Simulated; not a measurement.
**CH₃F₃NV: a spread of methods and bases**

How do the results and run time of CH₃F₃NV respond when the settings are drawn wide?

Method: the settings change from run to run; program: unnamed code, Gaussian basis.

## 1. The molecule

An earlier PBE0-D4 in a triple-zeta def2 set relaxation fixed the geometry.

SMILES `C[N]=[V]([F])([F])[F]`, 9 atoms, charge 0, spin multiplicity 1.

Atoms are counted from 1 here; the program's logs count them from 0.

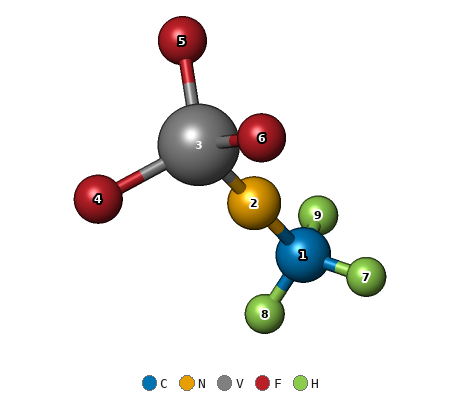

The structure; carbon blue, nitrogen amber, vanadium grey, fluorine red, hydrogen green; atoms are numbered from 1 in the order of the file.

Geometry (Å):

```
atom    x (Å)    y (Å)    z (Å)
  C1   0.2401  -1.2207   0.9147
  N2   0.0295  -0.1063   0.0743
  V3  -0.2091   1.1514  -0.8740
  F4  -1.3562   0.6781  -2.0834
  F5   1.3189   1.5671  -1.5776
  F6  -0.8228   2.4360   0.1137
  H7  -0.0491  -0.9765   1.9420
  H8  -0.3595  -2.0695   0.5704
  H9   1.2970  -1.5059   0.9028
```

## 2. B2GP-PLYP/pcseg-2

Options: charge -1, multiplicity 2, atoms shaken by 0.08 Å.

in.yaml reads:

```yaml
crystal:
  periodic: [false, false, false]
  atoms:
    - {symbol: C, position_ang: [0.328307, -1.213857, 0.918519]}
    - {symbol: N, position_ang: [0.173992, -0.130263, 0.130495]}
    - {symbol: V, position_ang: [-0.260896, 1.105555, -0.873268]}
    - {symbol: F, position_ang: [-1.277913, 0.443527, -2.096587]}
    - {symbol: F, position_ang: [1.369596, 1.620115, -1.670008]}
    - {symbol: F, position_ang: [-0.845493, 2.415885, 0.143247]}
    - {symbol: H, position_ang: [-0.149179, -0.939984, 2.075367]}
    - {symbol: H, position_ang: [-0.278503, -2.097671, 0.565421]}
    - {symbol: H, position_ang: [1.371242, -1.566381, 0.909123]}
basis:
  gaussian: {orbitals: pcseg-2}
total_charge: -1
magnetization: {spin_polarized: true, initial_magnetization: 1}
hamiltonian: {xc: {name: B2GP-PLYP}}
```

Started as:

```
dft run in.yaml --threads 4 --pin off --events-out ev --progress --plain --max-ram 11315MiB
```

The program printed:

```text
Functional definition: B2GP-PLYP
  name "B2GP-PLYP"
  cite "Karton, Tarnopolsky, Lamère, Schatz & Martin, J. Phys. Chem. A 112, 12868 (2008) doi:10.1021/jp801805p"
  cite "Becke, Phys. Rev. A 38, 3098 (1988) doi:10.1103/PhysRevA.38.3098"
  cite "Lee, Yang & Parr, Phys. Rev. B 37, 785 (1988) doi:10.1103/PhysRevB.37.785"
  parameter a = 0.65
  parameter c = 0.36
  exchange = (1 - a)*b88_x + a*exact_x
  correlation = (1 - c)*lyp_c + c*(mp2_os + mp2_ss)
1611 factors; integrals over basis functions are off by at most 1.0e-3 eV
mean field evaluation 1: about -36366.9021 eV, gradient 6.8e1 eV
mean field evaluation 2: about -36367.1030 eV, gradient 6.8e1 eV
mean field evaluation 4: about -36369.9722 eV, gradient 8.3e1 eV
mean field evaluation 8: about -36390.3748 eV, gradient 2.2e0 eV
mean field evaluation 16: about -36390.7826 eV, gradient 4.7e-1 eV
mean field evaluation 32: about -36391.0530 eV, gradient 2.8e-2 eV
mean field evaluation 64: about -36391.0520 eV, gradient 1.1e-1 eV
mean field evaluation 96: about -36363.4143 eV, gradient 3.7e1 eV
mean field -36391.05303000 eV, -1337.3465321107 hartree, gradient 3.1e-6 eV, S^2 1.247613; 7 other end points of the search recorded, 0 dependent functions left out
10 core orbitals not correlated: weight in the atoms' cores, before any rotation towards them, 1.000 or more for the frozen orbitals, at most 0.000 for the correlated occupied ones
reference -36391.05316598 eV, -1337.3465371079 hartree; 24, 23 occupied and 214, 215 virtual orbitals, 1611 factors
second order -49.62530007 eV of doubles, -0.00000000 eV of singles
Total energy: -36408.91827400 eV, -1338.0030677184 hartree
```

It took 29 s on 4 threads of Intel Xeon 6975P-C, shared host; peak memory 1.2 GiB.

⟨S²⟩ 1.248. The spin excess of 0.50 shows a contaminated determinant.

## 3. PBE0/x2c-TZVPPall

Options: charge -1, multiplicity 2, restricted open-shell orbitals, D3(BJ) with three-body dispersion.

in.yaml reads:

```yaml
crystal:
  periodic: [false, false, false]
  atoms:
    - {symbol: C, position_ang: [0.240082, -1.220705, 0.914713]}
    - {symbol: N, position_ang: [0.029515, -0.106326, 0.074338]}
    - {symbol: V, position_ang: [-0.209058, 1.151375, -0.874042]}
    - {symbol: F, position_ang: [-1.356192, 0.678055, -2.083366]}
    - {symbol: F, position_ang: [1.318857, 1.567131, -1.577646]}
    - {symbol: F, position_ang: [-0.822808, 2.435960, 0.113663]}
    - {symbol: H, position_ang: [-0.049128, -0.976511, 1.941955]}
    - {symbol: H, position_ang: [-0.359540, -2.069469, 0.570396]}
    - {symbol: H, position_ang: [1.296970, -1.505908, 0.902789]}
basis:
  gaussian: {orbitals: x2c-TZVPPall}
total_charge: -1
magnetization: {spin_polarized: false, initial_magnetization: 1}
hamiltonian: {xc: {name: PBE0}, dispersion: d3bjatm}
output: {forces: true}
```

Same command.

The program printed, cut to the lines that bear on the results:

```text
Functional definition: PBE0
  name "PBE0"
  cite "Adamo & Barone, J. Chem. Phys. 110, 6158 (1999) doi:10.1063/1.478522"
  cite "Perdew, Burke & Ernzerhof, Phys. Rev. Lett. 77, 3865 (1996) doi:10.1103/PhysRevLett.77.3865"
  parent pbe
[...]
1508 factors; their error is unknown
[...]
mean field -36560.49291609 eV, -1343.5733330743 hartree, gradient 8.0e-9 eV, S^2 0.750000; 12 other end points of the search recorded, 0 dependent functions left out
[...]
reference -36560.49295626 eV, -1343.5733345503 hartree; 34, 33 occupied and 227, 228 virtual orbitals, 1508 factors
Total energy: -36560.63626842 eV, -1343.5786011750 hartree
Relativity: scalar
Atom 0 at     0.240082    -1.220705     0.914713 Å, force    -0.160744     0.721365    -0.570552 eV/Å
Atom 1 at     0.029515    -0.106326     0.074338 Å, force     0.207115    -3.071878     1.848552 eV/Å
Atom 2 at    -0.209058     1.151375    -0.874042 Å, force     0.859665     0.197499     0.957793 eV/Å
Atom 3 at    -1.356192     0.678055    -2.083366 Å, force    -2.082627    -0.637163    -2.306507 eV/Å
Atom 4 at     1.318857     1.567131    -1.577646 Å, force     2.178988     1.117076    -1.598649 eV/Å
Atom 5 at    -0.822808     2.435960     0.113663 Å, force    -1.167374     2.471919     1.049343 eV/Å
Atom 6 at    -0.049128    -0.976511     1.941955 Å, force     0.007758    -0.223133     0.310219 eV/Å
Atom 7 at    -0.359540    -2.069469     0.570396 Å, force    -0.014543    -0.288435     0.128490 eV/Å
Atom 8 at     1.296970    -1.505908     0.902789 Å, force     0.171762    -0.287251     0.181310 eV/Å
Dipole moment:     0.082165    -0.228853     0.220481 e Å
```

Run time: 73 s. Hardware: 4 threads of Intel Xeon 6975P-C, shared host; peak memory 1.5 GiB.

Largest force 3.591 eV/Å.

## 4. r2SCANh/def2-TZVPD

Edit in.yaml of step 3 so:

```diff
@@ -13,6 +13,4 @@
 basis:
-  gaussian: {orbitals: x2c-TZVPPall}
-total_charge: -1
-magnetization: {spin_polarized: false, initial_magnetization: 1}
-hamiltonian: {xc: {name: PBE0}, dispersion: d3bjatm}
+  gaussian: {orbitals: def2-TZVPD}
+hamiltonian: {xc: {name: r2SCANh}}
 output: {forces: true}
```

Same command.

The program printed, cut to the lines that bear on the results:

```text
Functional definition: r2SCANh
  name "r2SCANh"
  cite "Bursch, Neugebauer, Ehlert & Grimme, J. Chem. Phys. 156, 134105 (2022) doi:10.1063/5.0086040"
  cite "Furness, Kaplan, Ning, Perdew & Sun, J. Phys. Chem. Lett. 11, 8208 (2020) doi:10.1021/acs.jpclett.0c02405"
  cite "Furness, Kaplan, Ning, Perdew & Sun, J. Phys. Chem. Lett. 11, 9248 (2020) doi:10.1021/acs.jpclett.0c03077"
  parent r2scan
[...]
1559 factors; their error is unknown
[...]
mean field -36417.58996659 eV, -1338.3217465432 hartree, gradient 1.5e-5 eV, S^2 0.000000; 0 other end points of the search recorded, 0 dependent functions left out
[...]
reference -36417.58998846 eV, -1338.3217473467 hartree; 33, 33 occupied and 236, 236 virtual orbitals, 1559 factors
Total energy: -36417.58998846 eV, -1338.3217473467 hartree
Atom 0 at     0.240082    -1.220705     0.914713 Å, force     0.012565    -0.066688     0.050243 eV/Å
Atom 1 at     0.029515    -0.106326     0.074338 Å, force     0.071977    -0.379954     0.286575 eV/Å
Atom 2 at    -0.209058     1.151375    -0.874042 Å, force    -0.064310     0.338561    -0.255361 eV/Å
Atom 3 at    -1.356192     0.678055    -2.083366 Å, force    -0.074390    -0.029123    -0.079525 eV/Å
Atom 4 at     1.318857     1.567131    -1.577646 Å, force     0.098638     0.028359    -0.046434 eV/Å
Atom 5 at    -0.822808     2.435960     0.113663 Å, force    -0.040075     0.084647     0.062742 eV/Å
Atom 6 at    -0.049128    -0.976511     1.941955 Å, force     0.014782    -0.017038    -0.043331 eV/Å
Atom 7 at    -0.359540    -2.069469     0.570396 Å, force     0.028863     0.033741     0.020471 eV/Å
Atom 8 at     1.296970    -1.505908     0.902789 Å, force    -0.048050     0.007495     0.004621 eV/Å
Dipole moment:     0.109425    -0.578142     0.435970 e Å
```

Wall time 4.7 s (4 threads of Intel Xeon 6975P-C, shared host); peak memory 0.96 GiB.

Largest force 0.481 eV/Å, dipole 3.52 D.

## 5. BHLYP/x2c-TZVPPall

Options: D3(BJ) dispersion.

Edit in.yaml of step 4 so:

```diff
@@ -13,4 +13,3 @@
 basis:
-  gaussian: {orbitals: def2-TZVPD}
-hamiltonian: {xc: {name: r2SCANh}}
-output: {forces: true}
+  gaussian: {orbitals: x2c-TZVPPall}
+hamiltonian: {xc: {name: BHLYP}, dispersion: d3bj}
```

Launched as before.

The program printed:

```text
Functional definition: BHLYP
  name "BHLYP"
  cite "Becke, J. Chem. Phys. 98, 1372 (1993) doi:10.1063/1.464304"
  cite "Becke, Phys. Rev. A 38, 3098 (1988) doi:10.1103/PhysRevA.38.3098"
  cite "Lee, Yang & Parr, Phys. Rev. B 37, 785 (1988) doi:10.1103/PhysRevB.37.785"
  parameter a = 0.5
  exchange = (1 - a)*b88_x + a*exact_x
  correlation = lyp_c
1665 factors; their error is unknown
mean field evaluation 1: about -36550.5470 eV, gradient 1.0e2 eV
mean field evaluation 2: about -36247.5522 eV, gradient 5.1e2 eV
mean field evaluation 4: about -36568.3067 eV, gradient 1.6e1 eV
mean field evaluation 8: about -36568.6828 eV, gradient 6.8e-2 eV
mean field evaluation 16: about -36568.9074 eV, gradient 4.1e-4 eV
mean field -36568.90740373 eV, -1343.8825597915 hartree, gradient 5.8e-5 eV, S^2 0.000000; 0 other end points of the search recorded, 0 dependent functions left out
reference -36568.90758898 eV, -1343.8825665994 hartree; 33, 33 occupied and 228, 228 virtual orbitals, 1665 factors
Total energy: -36569.14684607 eV, -1343.8913591350 hartree
Relativity: scalar
```

Run time: 2.1 s. Hardware: 4 threads of Intel Xeon 6975P-C, shared host; peak memory 0.61 GiB.

## 6. wB97X/6-31G

Options: multiplicity 3, restricted open-shell orbitals, atoms shaken by 0.03 Å.

in.yaml reads:

```yaml
crystal:
  periodic: [false, false, false]
  atoms:
    - {symbol: C, position_ang: [0.342578, -1.242811, 0.908690]}
    - {symbol: N, position_ang: [0.085913, -0.082369, 0.112221]}
    - {symbol: V, position_ang: [-0.227598, 1.156462, -0.871032]}
    - {symbol: F, position_ang: [-1.400151, 0.672421, -2.069317]}
    - {symbol: F, position_ang: [1.317783, 1.588883, -1.583311]}
    - {symbol: F, position_ang: [-0.817565, 2.444452, 0.085588]}
    - {symbol: H, position_ang: [0.002567, -0.946793, 1.950779]}
    - {symbol: H, position_ang: [-0.389350, -2.117053, 0.585092]}
    - {symbol: H, position_ang: [1.281430, -1.435198, 0.922348]}
basis:
  gaussian: {orbitals: 6-31G}
magnetization: {spin_polarized: false, initial_magnetization: 2}
hamiltonian: {xc: {name: wB97X}}
output: {forces: true}
```

The command is unchanged.

The program printed, cut to the lines that bear on the results:

```text
Functional definition: wB97X
  name "wB97X"
  cite "Chai & Head-Gordon, J. Chem. Phys. 128, 084106 (2008) doi:10.1063/1.2834918"
  cite "Becke, J. Chem. Phys. 107, 8554 (1997) doi:10.1063/1.475007"
[...]
  # The coefficients of nought are those of the uniform gas.
[...]
      + exact_x_lr(omega)
[...]
      + integral(e_c_pw_opposite_spin*poly(b97_u_opposite, 1, cos1, cos2, cos3, cos4))
979 factors; integrals over basis functions are off by at most 3.8e-4 eV
289 factors; integrals over basis functions are off by at most 1.9e-5 eV
[...]
mean field -36408.77053939 eV, -1337.9976385715 hartree, gradient 3.7e-7 eV, S^2 2.000000; 6 other end points of the search recorded, 0 dependent functions left out
[...]
reference -36408.77047776 eV, -1337.9976363066 hartree; 34, 32 occupied and 46, 48 virtual orbitals, 979 factors
Total energy: -36408.77047776 eV, -1337.9976363066 hartree
Atom 0 at     0.342578    -1.242811     0.908690 Å, force    -8.477218     1.364147     0.039609 eV/Å
Atom 1 at     0.085913    -0.082369     0.112221 Å, force     1.633522    -6.957367     5.103569 eV/Å
Atom 2 at    -0.227598     1.156462    -0.871032 Å, force    -1.443855     4.960929    -4.709104 eV/Å
Atom 3 at    -1.400151     0.672421    -2.069317 Å, force    -0.394279    -0.089021    -0.627702 eV/Å
Atom 4 at     1.317783     1.588883    -1.583311 Å, force     0.710240     0.198057    -0.444655 eV/Å
Atom 5 at    -0.817565     2.444452     0.085588 Å, force    -0.578400     1.363873     0.794307 eV/Å
Atom 6 at     0.002567    -0.946793     1.950779 Å, force     0.252301    -0.470611    -0.778693 eV/Å
Atom 7 at    -0.389350    -2.117053     0.585092 Å, force     1.694246     1.590823     0.604176 eV/Å
Atom 8 at     1.281430    -1.435198     0.922348 Å, force     6.603444    -1.960830     0.018493 eV/Å
Dipole moment:     0.085121    -0.855704     0.725975 e Å
```

Run time: 22 s. Hardware: 4 threads of Intel Xeon 6975P-C, shared host; peak memory 0.56 GiB.

Largest force 8.782 eV/Å, dipole 5.41 D.

(Part 1 of 2 ends here.)
